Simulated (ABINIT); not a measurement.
Optical-spectrum calculation, with input and output: NaMgF3 (part 1 of 2)

- system: NaMgF3 (5 atoms in the cell)
- method: Kohn-Sham DFT of a periodic cell, LDA, PseudoDojo NC SR LDA v0.4.1 standard, no spin polarisation (ABINIT 10.8.3)

The structure derives from a Materials Project entry.

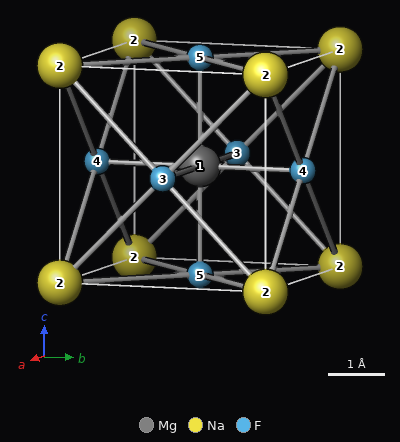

Figure 1. The structure (ball-and-stick view of the cell of the calculation, seen slightly off an axis; atoms are numbered from 1 in the order of the input). An atom can appear more than once, as a periodic image.

### The input
```
ndtset 3

pp_dirpath "./"
pseudos "Mg.upf, Na.upf, F.upf"

acell 3*1.0
rprim
     7.4660036725     0.0000000000     0.0000000000
     0.0000000000     7.4660036725     0.0000000000
     0.0000000000     0.0000000000     7.4660036725
ntypat 3
znucl 12 11 9
natom 5
typat 1 2 3 3 3
xred
            1/2            1/2            1/2
            0.0            0.0            0.0
            0.0            1/2            1/2
            1/2            0.0            1/2
            1/2            1/2            0.0

ecut 1088.455450 eV

ngkpt 8 8 8
nshiftk 1
shiftk 0.5 0.5 0.5
istwfk *1

ixc 7

occopt 1

nstep 80
diemac 6.0

iomode 3
prteig 0
prtebands 0

nband1 20
tolvrs1 1.0e-12
prtden1 1
prtwf1 0
kptopt1 1

iscf2 -2
getden2 1
nband2 30
nbdbuf2 4
tolwfr2 1.0e-12
nstep2 120
prtden2 0
kptopt2 1

optdriver3 8
wfk_task3 "wfk_optics_fullbz"
getwfk3 2
nband3 26
kptopt3 1
prtevk3 1
inclvkb3 2
```

### File optic.abi
```
&FILES
 ddkfile_1 = 'runo_DS3_1_EVK.nc',
 ddkfile_2 = 'runo_DS3_2_EVK.nc',
 ddkfile_3 = 'runo_DS3_3_EVK.nc',
 wfkfile = 'runo_DS3_WFK.nc'
/
&PARAMETERS
 broadening = 0.001837,
 domega = 0.002,
 maxomega = 0.8,
 scissor = 0.036749,
 tolerance = 0.002
/
&COMPUTATIONS
 num_lin_comp = 1,
 lin_comp = 11,
 num_nonlin_comp = 0
/
```

Launch command:
```bash
abinit run.abi > log 2>&1
optic optic.abi > optic.log 2>&1
```

### What the program printed
```
.Version 10.8.3 of ABINIT
 DATASET    1 : space group Pm -3 m (#221); Bravais cP (primitive cubic)
================================================================================
 Values of the parameters that define the memory need for DATASET  1.
     intxc =       0    ionmov =       0      iscf =       7    lmnmax =       5
     lnmax =       5     mgfft =      45  mpssoang =       3    mqgrid =    3001
     natom =       5  nloc_mem =       1    nspden =       1   nspinor =       1
    nsppol =       1      nsym =      48    n1xccc =    2501    ntypat =       3
    occopt =       1   xclevel =       1
       mpw =        5042          nfft =       91125          nkpt =          20
================================================================================
================================================================================

 DATASET    2 : space group Pm -3 m (#221); Bravais cP (primitive cubic)
================================================================================
 Values of the parameters that define the memory need for DATASET  2.
     intxc =       0    ionmov =       0      iscf =      -2    lmnmax =       5
     lnmax =       5     mgfft =      45  mpssoang =       3    mqgrid =    3001
     natom =       5  nloc_mem =       1    nspden =       1   nspinor =       1
    nsppol =       1      nsym =      48    n1xccc =    2501    ntypat =       3
    occopt =       1   xclevel =       1
       mpw =        5042          nfft =       91125          nkpt =          20
================================================================================
================================================================================

 DATASET    3 : space group Pm -3 m (#221); Bravais cP (primitive cubic)
================================================================================
 Values of the parameters that define the memory need for DATASET  3.
     intxc =       0    ionmov =       0      iscf =       7    lmnmax =       5
     lnmax =       5     mgfft =      45  mpssoang =       3    mqgrid =    3001
     natom =       5  nloc_mem =       1    nspden =       1   nspinor =       1
    nsppol =       1      nsym =      48    n1xccc =    2501    ntypat =       3
    occopt =       1   xclevel =       1
       mpw =        5042          nfft =       91125          nkpt =          20
================================================================================
================================================================================

--------------------------------------------------------------------------------
------------- Echo of variables that govern the present computation ------------
--------------------------------------------------------------------------------
 -outvars: echo values of preprocessed input variables --------
            acell      1.0000000000E+00  1.0000000000E+00  1.0000000000E+00 Bohr
              amu      2.43050000E+01  2.29897680E+01  1.89984032E+01
           diemac      6.00000000E+00
             ecut      4.00000000E+01 Hartree
           getden1          0
           getden2          1
           getden3          0
           getwfk1          0
           getwfk2          0
           getwfk3          2
             iscf1          7
             iscf2         -2
             iscf3          7
              ixc           7
           jdtset        1    2    3
         kptrlatt        8    0    0      0    8    0      0    0    8
          kptrlen      5.97280294E+01
            natom           5
            nband1         20
            nband2         30
            nband3         26
           nbdbuf1          0
           nbdbuf2          4
           nbdbuf3          0
           ndtset           3
            ngfft          45      45      45
             nkpt          20
            nstep1         80
            nstep2        120
            nstep3         80
             nsym          48
           ntypat           3
        optdriver1          0
        optdriver2          0
        optdriver3          8
           prtden1          1
           prtden2          0
           prtden3          1
        prtebands           0
           prteig           0
           prtevk1          0
           prtevk2          0
           prtevk3          1
            prtwf1          0
            prtwf2          1
            prtwf3          1
            rprim      7.4660036725E+00  0.0000000000E+00  0.0000000000E+00
                       0.0000000000E+00  7.4660036725E+00  0.0000000000E+00
                       0.0000000000E+00  0.0000000000E+00  7.4660036725E+00
           shiftk      5.00000000E-01  5.00000000E-01  5.00000000E-01
          spgroup         221
           tolvrs1     1.00000000E-12
           tolvrs2     0.00000000E+00
           tolvrs3     0.00000000E+00
           tolwfr1     0.00000000E+00
           tolwfr2     1.00000000E-12
           tolwfr3     0.00000000E+00
            typat      1  2  3  3  3
         wfk_task1          0
         wfk_task2          0
         wfk_task3          7
           xangst      1.9754194987E+00  1.9754194987E+00  1.9754194987E+00
                       0.0000000000E+00  0.0000000000E+00  0.0000000000E+00
                       0.0000000000E+00  1.9754194987E+00  1.9754194987E+00
                       1.9754194987E+00  0.0000000000E+00  1.9754194987E+00
                       1.9754194987E+00  1.9754194987E+00  0.0000000000E+00
            xcart      3.7330018362E+00  3.7330018362E+00  3.7330018362E+00
                       0.0000000000E+00  0.0000000000E+00  0.0000000000E+00
                       0.0000000000E+00  3.7330018362E+00  3.7330018362E+00
                       3.7330018362E+00  0.0000000000E+00  3.7330018362E+00
                       3.7330018362E+00  3.7330018362E+00  0.0000000000E+00
             xred      5.0000000000E-01  5.0000000000E-01  5.0000000000E-01
                       0.0000000000E+00  0.0000000000E+00  0.0000000000E+00
                       0.0000000000E+00  5.0000000000E-01  5.0000000000E-01
                       5.0000000000E-01  0.0000000000E+00  5.0000000000E-01
                       5.0000000000E-01  5.0000000000E-01  0.0000000000E+00
            znucl       12.00000   11.00000    9.00000

================================================================================

 chkinp: Checking input parameters for consistency, jdtset=   1.

 chkinp: Checking input parameters for consistency, jdtset=   2.

 chkinp: Checking input parameters for consistency, jdtset=   3.

================================================================================
== DATASET  1 ==================================================================

--- !DatasetInfo
iteration_state: {dtset: 1, }
dimensions: {natom: 5, nkpt: 20, mband: 20, nsppol: 1, nspinor: 1, nspden: 1, mpw: 5042, }
cutoff_energies: {ecut:  40.0, pawecutdg:  -1.0, }
electrons: {nelect:   4.00000000E+01, charge:   0.00000000E+00, occopt:   1.00000000E+00, tsmear:   1.00000000E-02, }
meta: {optdriver: 0, ionmov: 0, optcell: 0, iscf: 7, paral_kgb: 0, }
...

 Exchange-correlation functional for the present dataset will be:
  LDA: Perdew-Wang 92 LSD fit to Ceperley-Alder data - ixc=7
  J.P.Perdew and Y.Wang, PRB 45, 13244 (1992)

 Real(R)+Recip(G) space primitive vectors, cartesian coordinates (Bohr,Bohr^-1):
 R(1)=  7.4660037  0.0000000  0.0000000  G(1)=  0.1339405  0.0000000  0.0000000
 R(2)=  0.0000000  7.4660037  0.0000000  G(2)=  0.0000000  0.1339405  0.0000000
 R(3)=  0.0000000  0.0000000  7.4660037  G(3)=  0.0000000  0.0000000  0.1339405
 Unit cell volume ucvol=  4.1616408E+02 bohr^3
 Angles (23,13,12)=  9.00000000E+01  9.00000000E+01  9.00000000E+01 degrees

 getcut: wavevector=  0.0000  0.0000  0.0000  ngfft=  45  45  45
         ecut(hartree)=     40.000   => boxcut(ratio)=   2.07000

--- Pseudopotential description ------------------------------------------------
- pspini: atom type   1  psp file is ./Mg.upf
  12.00000  10.00000  180309                  znucl, zion, pspdat
12 -1012 1 -1 1510                            pspcod,pspxc,lmax,lloc,mmax
     nproj     2     2     0

- pspini: atom type   2  psp file is ./Na.upf
  11.00000   9.00000  180309                  znucl, zion, pspdat
12 -1012 1 -1 1968                            pspcod,pspxc,lmax,lloc,mmax
     nproj     2     2     0

- pspini: atom type   3  psp file is ./F.upf
   9.00000   7.00000  201202                  znucl, zion, pspdat
12 -1012 2 -1 824                             pspcod,pspxc,lmax,lloc,mmax
     nproj     2     2     1

   1.33785945E+03                                ecore*ucvol(ha*bohr**3)
--------------------------------------------------------------------------------

================================================================================

--- !BeginCycle
iteration_state: {dtset: 1, }
solver: {iscf: 7, nstep: 80, nline: 4, wfoptalg: 0, }
tolerances: {tolvrs: 1.00E-12, }
...

     iter   Etot(hartree)      deltaE(h)  residm     vres2
 ETOT  1  -178.53816821638    -1.785E+02 2.788E-01 1.654E+02
 ETOT  2  -178.94317448157    -4.050E-01 6.070E-03 4.530E+01
 ETOT  3  -178.95461579699    -1.144E-02 6.072E-05 2.171E+01
 ETOT  4  -178.95087704093     3.739E-03 1.799E-03 3.062E+01
 ETOT  5  -178.95852754043    -7.650E-03 6.275E-05 1.374E+00
 ETOT  6  -178.95876459959    -2.371E-04 2.594E-05 7.902E-02
 ETOT  7  -178.95877965988    -1.506E-05 9.747E-07 3.188E-03
 ETOT  8  -178.95878029772    -6.378E-07 3.105E-08 7.934E-06
 ETOT  9  -178.95878029842    -7.053E-10 2.773E-10 3.494E-06
 ETOT 10  -178.95878029908    -6.605E-10 3.570E-11 3.521E-10
 ETOT 11  -178.95878029907     1.293E-11 2.021E-14 4.933E-12
 ETOT 12  -178.95878029909    -1.830E-11 1.029E-16 2.053E-12
 ETOT 13  -178.95878029907     1.359E-11 3.869E-18 2.484E-15

 At SCF step   13       vres2   =  2.48E-15 < tolvrs=  1.00E-12 =>converged.

 Cartesian components of stress tensor (hartree/bohr^3)
  sigma(1 1)=  2.28679957E-04  sigma(3 2)=  0.00000000E+00
  sigma(2 2)=  2.28679957E-04  sigma(3 1)=  0.00000000E+00
  sigma(3 3)=  2.28679957E-04  sigma(2 1)=  0.00000000E+00
```

Timing: a run of the ABINIT calculation behind this (5 atoms in its input) needed 3.9 min (wall time) on one thread of Arm Neoverse V1. The host was shared with other jobs, which can slow a run.
